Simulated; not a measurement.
## Single-point calculation, with input and output: C41O (part 1 of 2)

C41O (slab, 42 atoms in the cell), computed with DFT PBE+D3(BJ), scalar-relativistic, plane waves, PAW, PAW set soft_1, no spin polarisation.

The structure derives from an entry of the Crystallography Open Database.

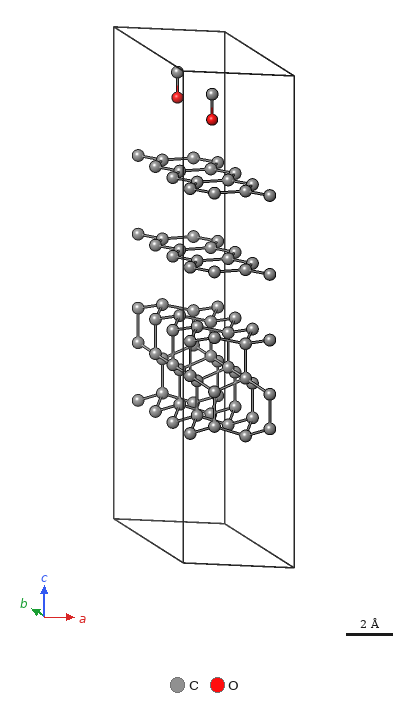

Fig. 1: The structure (ball-and-stick view of the 1 × 2 repeat of the cell, with the vacuum cut short, seen slightly off an axis). Near neighbours in the crystal (not all of them lie inside the picture): C has 3 C at 1.44 to 1.54 Å; C has 4 C at 1.49 to 1.56 Å; O has 1 C at 1.15 Å; C has 1 O at 1.15 Å.

**Input**
```yaml
crystal:
  lattice:
    - [5.0023994482, 0.0, 0.0]
    - [-2.5011997241, 4.332205002, 0.0]
    - [0.0, 0.0, 29.8015210142]
  atoms:
    - { symbol: C, position: [0.1666666667, 0.3333333333, 0.1342213372] }
    - { symbol: C, position: [0.1666666667, 0.8333333333, 0.1342213372] }
    - { symbol: C, position: [0.6666666667, 0.3333333333, 0.1342213372] }
    - { symbol: C, position: [0.6666666667, 0.8333333333, 0.1342213372] }
    - { symbol: C, position: [0.3333333333, 0.1666666667, 0.1517607978] }
    - { symbol: C, position: [0.3333333333, 0.6666666667, 0.1517607978] }
    - { symbol: C, position: [0.8333333333, 0.1666666667, 0.1517607978] }
    - { symbol: C, position: [0.8333333333, 0.6666666667, 0.1517607978] }
    - { symbol: C, position: [0.3333333333, 0.1666666667, 0.2040722337] }
    - { symbol: C, position: [0.3333333333, 0.6666666667, 0.2040722337] }
    - { symbol: C, position: [0.8333333333, 0.1666666667, 0.2040722337] }
    - { symbol: C, position: [0.8333333333, 0.6666666667, 0.2040722337] }
    - { symbol: C, position: [0.1666666667, 0.3333333333, 0.2216116943] }
    - { symbol: C, position: [0.1666666667, 0.8333333333, 0.2216116943] }
    - { symbol: C, position: [0.6666666667, 0.3333333333, 0.2216116943] }
    - { symbol: C, position: [0.6666666667, 0.8333333333, 0.2216116943] }
    - { symbol: C, position: [0.1666666667, 0.3333333333, 0.2739231302] }
    - { symbol: C, position: [0.1666666667, 0.8333333333, 0.2739231302] }
    - { symbol: C, position: [0.6666666667, 0.3333333333, 0.2739231302] }
    - { symbol: C, position: [0.6666666667, 0.8333333333, 0.2739231302] }
    - { symbol: C, position: [0.3333333333, 0.1666666667, 0.2861916636] }
    - { symbol: C, position: [0.3333333333, 0.6666666667, 0.2861916636] }
    - { symbol: C, position: [0.8333333333, 0.1666666667, 0.2861916636] }
    - { symbol: C, position: [0.8333333333, 0.6666666667, 0.2861916636] }
    - { symbol: C, position: [0.3333333333, 0.1666666667, 0.3856538364] }
    - { symbol: C, position: [0.3333333333, 0.6666666667, 0.3856538364] }
    - { symbol: C, position: [0.8333333333, 0.1666666667, 0.3856538364] }
    - { symbol: C, position: [0.8333333333, 0.6666666667, 0.3856538364] }
    - { symbol: C, position: [0.1666666667, 0.3333333333, 0.3860183235] }
    - { symbol: C, position: [0.1666666667, 0.8333333333, 0.3860183235] }
    - { symbol: C, position: [0.6666666667, 0.3333333333, 0.3860183235] }
    - { symbol: C, position: [0.6666666667, 0.8333333333, 0.3860183235] }
    - { symbol: C, position: [0.1666666667, 0.3333333333, 0.5050458351] }
    - { symbol: C, position: [0.1666666667, 0.8333333333, 0.5050458351] }
    - { symbol: C, position: [0.6666666667, 0.3333333333, 0.5050458351] }
    - { symbol: C, position: [0.6666666667, 0.8333333333, 0.5050458351] }
    - { symbol: C, position: [0.3333333333, 0.1666666667, 0.5050588192] }
    - { symbol: C, position: [0.3333333333, 0.6666666667, 0.5050588192] }
    - { symbol: C, position: [0.8333333333, 0.1666666667, 0.5050588192] }
    - { symbol: C, position: [0.8333333333, 0.6666666667, 0.5050588192] }
    - { symbol: O, position: [0.4166666667, 0.5, 0.6057118379] }
    - { symbol: C, position: [0.4166666667, 0.5, 0.6443004724] }
basis:
  ecutwfc: 420
kpoints:
  mp_grid: { grid: [6, 6, 1] }
hamiltonian:
  xc: pbe
  pseudopotentials: { kind: paw, paw: { folder: soft_1 } }
  dispersion: d3bj
scf:
  occupations: { method: gaussian, width: 0.05 }
output:
  forces: true
  eigenvalues: true
efield:
  axis: 3
  dipole_correction: true
  ramp_width: 0.04
```

Hardware: 2 threads of AMD EPYC (Zen 5), 32 GiB of memory available, shared host.

Launch command:
```bash
dft run input.yaml --threads 2 --pin off --max-ram 6144MiB --backend cpu --events-out ev --progress --plain --runs-dir out
```

**What the program printed**
```
Engine: dft, x86_64-unknown-linux-gnu
Pseudopotentials: kind: paw
Pseudopotential: C, paw, valence charge 4, recommended cutoff 420 eV (normal), [file]
Pseudopotential: O, paw, valence charge 6, recommended cutoff 420 eV (normal), [file]
Functional definition: PBE
  parameter kappa = 0.804
  parameter beta = 0.06672455060314922
  exchange = pbe_x(kappa = kappa, mu = beta*pi^2/3)
  correlation = pbe_c(beta = beta)
Crystal: 42 atoms, lattice volume = 645.841 Å³
Basis set: ecut = 420 eV, 12705 PW (Γ), exchange–correlation on 72×72×400 points (8 copies of the dense FFT grid, shifted against one another)
Bands: 127, of which v1, the nominal top of the filled ones, is band 85 counted from 1 (84 counted from 0)
Symmetry: 1 space group operations
Space group: P1 (ITA 1), of the structure as read, at distance tolerance 8.6e-5 Å
k-points: 20 of 36 (time reversal used)
Non-local potential: C, projectors of the file, l = 0: 2, l = 1: 2, l = 2: 1
Non-local potential: O, projectors of the file, l = 0: 2, l = 1: 2, l = 2: 1
PAW form: soft (Blöchl's): semilocal exchange-correlation on the pseudo side does not see the compensation charge
PAW one-centre angular grid: C, 110 points (default); XC on 64 Gauss nodes
PAW one-centre angular grid: O, 110 points (default); XC on 64 Gauss nodes
Initial wavefunctions: pseudopotential atomic-orbital guess
Functional: x = pbe(κ = 0.804, μ = 0.2195149727645171), c = pbe(β = 0.06672455060314922)
SCF iter   1: F=—  HF=-10854.584062 eV  |F-HF|=—  |Δ(HF+E_count)|=         —  Δρ=8.76e-2  dr2=5.45e1  ethr=3.10e-3  p=-0.000 e·Å  D=-3.84e-8 V/Å  ΔV_dip=0.00 eV  dr2_dipole=5.32e0  V_vac-E_F(+/−)=8.19/8.19 eV  ⟨swp⟩=6.0  Hψ=12860  notcnv=0  defer=469
efield: sawtooth ramp at fractional position 0.8693 (placed from the atoms, in the widest stretch of the axis that holds none; the zero of the levels goes with the place), width 0.0400; the density the first Hamiltonian is built on has a dipole p = -0.000 e·Å; the dipole correction subtracts the counter field D = -3.84e-8 V/Å, which shifts the + side's vacuum level by +0.00 eV against the − side's; the planar-averaged density in the ramp window peaks in size at 1.5e-6 e/Å³
preconditioner: auto → LDOS  [metal: Δε(μ)=0.037 eV  Ē_g=15.676 eV  σ=0.050 eV  W_gap=0.39  n_scr=110 (ndim 8)  ℏωp=19.1 eV  f_vac=0.459  D(μ)=2.84/eV (n_scr^D=8)  β→1.0]
SCF iter   2: F=—  HF=-10847.377962 eV  |F-HF|=—  |Δ(HF+E_count)|=    7.21e0  Δρ=6.65e-2  dr2=1.69e2  ethr=3.10e-3  p=0.666 e·Å  D=1.87e-1 V/Å  ΔV_dip=-5.56 eV  dr2_dipole=5.78e1  V_vac-E_F(+/−)=1.01/6.57 eV  ⟨swp⟩=5.3  Hψ=7085  notcnv=0  defer=681  recentre
SCF iter   3: F=—  HF=-10857.268677 eV  |F-HF|=—  |Δ(HF+E_count)|=    9.89e0  Δρ=6.14e-2  dr2=2.66e2  ethr=3.10e-3  p=-0.202 e·Å  D=-5.65e-2 V/Å  ΔV_dip=1.68 eV  dr2_dipole=5.72e1  V_vac-E_F(+/−)=3.19/1.50 eV  ⟨swp⟩=5.2  Hψ=6297  notcnv=0  defer=672
SCF iter   4: F=—  HF=-10840.356545 eV  |F-HF|=—  |Δ(HF+E_count)|=    1.69e1  Δρ=2.96e-2  dr2=2.85e1  ethr=3.10e-3  p=-0.013 e·Å  D=-3.75e-3 V/Å  ΔV_dip=0.11 eV  dr2_dipole=1.08e1  V_vac-E_F(+/−)=6.03/5.92 eV  ⟨swp⟩=3.2  Hψ=4931  notcnv=0  defer=721
SCF iter   5: F=—  HF=-10839.180473 eV  |F-HF|=—  |Δ(HF+E_count)|=    1.18e0  Δρ=6.18e-3  dr2=6.26e-1  ethr=3.10e-3  p=0.090 e·Å  D=2.52e-2 V/Å  ΔV_dip=-0.75 eV  dr2_dipole=2.95e-1  V_vac-E_F(+/−)=5.33/6.09 eV  ⟨swp⟩=3.0  Hψ=4847  notcnv=0  defer=658
SCF iter   6: F=—  HF=-10839.172871 eV  |F-HF|=—  |Δ(HF+E_count)|=   7.60e-3  Δρ=3.72e-3  dr2=9.86e-1  ethr=3.68e-4  p=0.180 e·Å  D=5.04e-2 V/Å  ΔV_dip=-1.50 eV  dr2_dipole=3.45e-1  V_vac-E_F(+/−)=4.61/6.11 eV  ⟨swp⟩=2.4  Hψ=4178  notcnv=0  defer=670
SCF iter   7: F=—  HF=-10839.183221 eV  |F-HF|=—  |Δ(HF+E_count)|=   1.03e-2  Δρ=4.72e-3  dr2=1.55e0  ethr=3.68e-4  p=0.177 e·Å  D=4.97e-2 V/Å  ΔV_dip=-1.48 eV  dr2_dipole=4.37e-1  V_vac-E_F(+/−)=4.54/6.02 eV  ⟨swp⟩=1.8  Hψ=2316  notcnv=0  defer=669
SCF iter   8: F=—  HF=-10839.167980 eV  |F-HF|=—  |Δ(HF+E_count)|=   1.52e-2  Δρ=5.14e-4  dr2=2.85e-3  ethr=3.68e-4  p=0.176 e·Å  D=4.93e-2 V/Å  ΔV_dip=-1.47 eV  dr2_dipole=8.13e-5  V_vac-E_F(+/−)=4.58/6.05 eV  ⟨swp⟩=1.6  Hψ=1884  notcnv=0  defer=669
SCF iter   9: F=—  HF=-10839.168529 eV  |F-HF|=—  |Δ(HF+E_count)|=   5.49e-4  Δρ=8.85e-4  dr2=6.84e-2  ethr=1.67e-6  p=0.172 e·Å  D=4.81e-2 V/Å  ΔV_dip=-1.43 eV  dr2_dipole=2.32e-2  V_vac-E_F(+/−)=4.62/6.06 eV  ⟨swp⟩=2.0  Hψ=3551  notcnv=0  defer=669
SCF iter  10: F=—  HF=-10839.168762 eV  |F-HF|=—  |Δ(HF+E_count)|=   2.33e-4  Δρ=1.06e-3  dr2=8.65e-2  ethr=1.67e-6  p=0.163 e·Å  D=4.58e-2 V/Å  ΔV_dip=-1.36 eV  dr2_dipole=2.59e-2  V_vac-E_F(+/−)=4.67/6.03 eV  ⟨swp⟩=2.0  Hψ=2583  notcnv=0  defer=669
SCF iter  11: F=—  HF=-10839.168285 eV  |F-HF|=—  |Δ(HF+E_count)|=   4.77e-4  Δρ=5.67e-4  dr2=2.42e-2  ethr=1.67e-6  p=0.163 e·Å  D=4.57e-2 V/Å  ΔV_dip=-1.36 eV  dr2_dipole=6.93e-3  V_vac-E_F(+/−)=4.67/6.03 eV  ⟨swp⟩=1.0  Hψ=2351  notcnv=0  defer=669
SCF iter  12: F=—  HF=-10839.168109 eV  |F-HF|=—  |Δ(HF+E_count)|=   1.76e-4  Δρ=1.26e-4  dr2=1.07e-3  ethr=1.67e-6  p=0.163 e·Å  D=4.56e-2 V/Å  ΔV_dip=-1.36 eV  dr2_dipole=2.88e-4  V_vac-E_F(+/−)=4.67/6.03 eV  ⟨swp⟩=1.0  Hψ=1871  notcnv=0  defer=669
SCF iter  13: F=—  HF=-10839.168100 eV  |F-HF|=—  |Δ(HF+E_count)|=   9.86e-6  Δρ=1.38e-5  dr2=3.15e-6  ethr=6.27e-7  p=0.163 e·Å  D=4.55e-2 V/Å  ΔV_dip=-1.36 eV  dr2_dipole=7.64e-7  V_vac-E_F(+/−)=4.67/6.03 eV  ⟨swp⟩=1.0  Hψ=1871  notcnv=0  defer=669
SCF iter  14: F=—  HF=-10839.167589 eV  |F-HF|=—  |Δ(HF+E_count)|=   5.10e-4  Δρ=4.59e-6  dr2=2.15e-7  ethr=1.85e-9  p=0.162 e·Å  D=4.55e-2 V/Å  ΔV_dip=-1.36 eV  dr2_dipole=1.63e-8  V_vac-E_F(+/−)=4.67/6.03 eV  ⟨swp⟩=2.9  Hψ=3809  notcnv=0  defer=669
SCF iter  15: F=—  HF=-10839.167589 eV  |F-HF|=—  |Δ(HF+E_count)|=   1.48e-7  Δρ=4.83e-6  dr2=7.26e-7  ethr=5.88e-11  p=0.162 e·Å  D=4.55e-2 V/Å  ΔV_dip=-1.36 eV  dr2_dipole=1.59e-7  V_vac-E_F(+/−)=4.67/6.03 eV  ⟨swp⟩=36.0  Hψ=29890  notcnv=0
SCF iter  16: F=—  HF=-10839.167589 eV  |F-HF|=—  |Δ(HF+E_count)|=   2.04e-9  Δρ=2.67e-6  dr2=1.42e-7  ethr=1.26e-10  p=0.162 e·Å  D=4.55e-2 V/Å  ΔV_dip=-1.36 eV  dr2_dipole=2.27e-8  V_vac-E_F(+/−)=4.67/6.03 eV  ⟨swp⟩=2.0  Hψ=3470  notcnv=0
SCF iter  17: F=-10839.167589 eV  HF=-10839.167589 eV  |F-HF|=2.03e-9  |Δ(HF+E_count)|=   6.76e-9  Δρ=8.55e-7  dr2=6.35e-9  ethr=5.88e-11  p=0.162 e·Å  D=4.55e-2 V/Å  ΔV_dip=-1.36 eV  dr2_dipole=7.52e-10  V_vac-E_F(+/−)=4.67/6.03 eV  ⟨swp⟩=8.8  Hψ=10362  notcnv=0
SCF 1 converged in 17 iterations: F = -10839.167589 eV  dr2 = 6.35e-9
  greatest PAW one-centre occupation: 0.892 electrons in one spin orbital (limit 2), on the O atom at site 40 (counted from 0), in its partial waves of l = 0
```

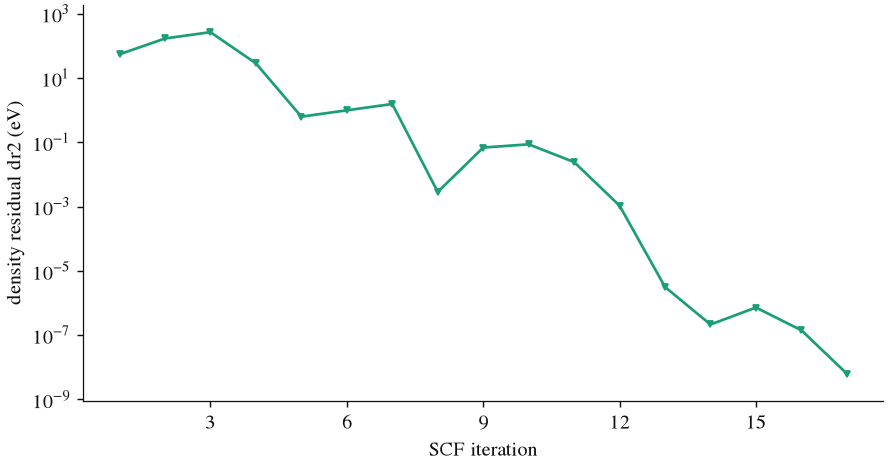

Fig. 2: Convergence of the self-consistent field: density residual dr2 against the SCF iteration. The residual falls unevenly and jumps up by a factor of two or more 3 times on the way down.

```
SCF converged after 17 iterations
Free energy (F): -10839.167589 eV
Harris-Foulkes:  -10839.167589 eV  (|F-HF|=2.03e-9)
Internal energy: -10839.159494 eV  (E = F + TS)
E sigma→0 (E₀):  -10839.163541 eV
Entropy (-TS):   -0.008096 eV (-0.193 meV/atom)
Fermi energy:    1.838287 eV
Dipole field:    D = 0.045488 V/Å  (p = 0.162352 e·Å, saw-weighted, corrected)
Work function:   Φ+ = 4.6742 eV   Φ− = 6.0298 eV
Levels:          The Fermi level and band energies are counted from a zero that moves with the ramp; work functions are not
--- Per-component energies (eV) ---
  E_band       = -1239.513029
  E_kinetic    = 3770.680735
  E_local      = -160220.464869  (includes V_loc(G=0)·N_el)
  E_nonlocal   = 1010.439415
  E_hartree    = 78500.183567
  E_xc         = -1994.001255
  E_vxc        = -2460.061531  (∫ρ·V_xc dr)
  E_paw        = -4258.720779  (= ΣΔE_a)
  E_vpaw       = -355.556289  (= ΣTr[D̂ρ^β])
  E_aug_tail   = 0.001541  (compensation charges beyond the density's cutoff)
  E_efield     = 0.003692  (sawtooth field / dipole correction)
  E_vefield    = 15.062616  (∫n·V_field dr)
  E_ewald      = 72358.890268
  E_disp       = -6.171809  (pairwise vdW)
  E_smearing   = -0.008096  (= −TS)
  E_closure    = 0.000000  (closes the sum)
  Σ components = -10839.167589   (vs F -10839.167589, Δ=0.00e0)
```

Cost: the PBE+D3(BJ) single point behind this (42 atoms in its input) needed 42 s on 2 threads of AMD EPYC 9R45 (Zen 5). The machine was shared with other jobs. The program was a development build.
